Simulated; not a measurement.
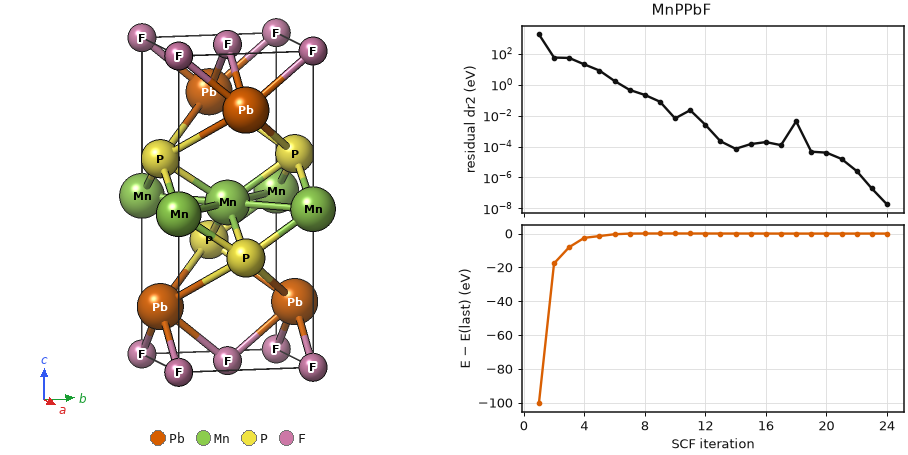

Beside the plot: the structure in its conventional cell.

The plot shows the SCF iterations of a calculation: density residual dr2, Harris–Foulkes energy less its last value. dr2 is the charge part; the magnetisation has a residual of its own.

Program: an electronic-structure code.

```
crystal:
  lattice:
    - [3.5467078793, 0.0, 0.0]
    - [0.0, 3.5467078793, 0.0]
    - [0.0, 0.0, 8.1297787031]
  atoms:
    - { symbol: Pb, position: [0.5, 0.0, 0.1788164423] }
    - { symbol: Pb, position: [0.0, 0.5, 0.8211835577] }
    - { symbol: Mn, position: [0.0, 0.0, 0.5], spin: -1.61 }
    - { symbol: Mn, position: [0.5, 0.5, 0.5], spin: -1.61 }
    - { symbol: P, position: [0.0, 0.5, 0.3535973181] }
    - { symbol: P, position: [0.5, 0.0, 0.6464026819] }
    - { symbol: F, position: [0.0, 0.0, 0.0] }
    - { symbol: F, position: [0.5, 0.5, 0.0] }
basis:
  ecutwfc: 420
kpoints:
  mp_grid: { grid: [6, 6, 2] }
hamiltonian:
  xc: pbe
scf:
  occupations: { method: gaussian, width: 0.1 }
  lower_state_search: "off"
output:
  forces: true
  stress: true
  eigenvalues: true
  populations: true
magnetization:
  spin_polarized: true
```

Launched with:
```bash
dft run input.yaml --threads 8 --pin off --max-ram 14336MiB --backend cpu --events-out ev --progress --plain --runs-dir out
```

**Was self-consistency reached?**

The run converged; it took 24 iterations. The residual falls unevenly and jumps up by a factor of two or more 3 times on the way down, most sharply at step 18 (by a factor of about 30). The program keeps the magnetisation out of the quasi-Newton mixer until iteration 15 and then restarts the mixer with it.

**Read the residual at the first and at the last step drawn.**

It starts near 2 × 10³ and ends near 2 × 10⁻⁸ eV.

Cost: the PBE single point behind this (8 atoms in its input) needed 5 s on 8 threads of Arm Neoverse V2, with a peak memory of 0.62 GiB. The host was shared, so the time is rough. The program was a development build.
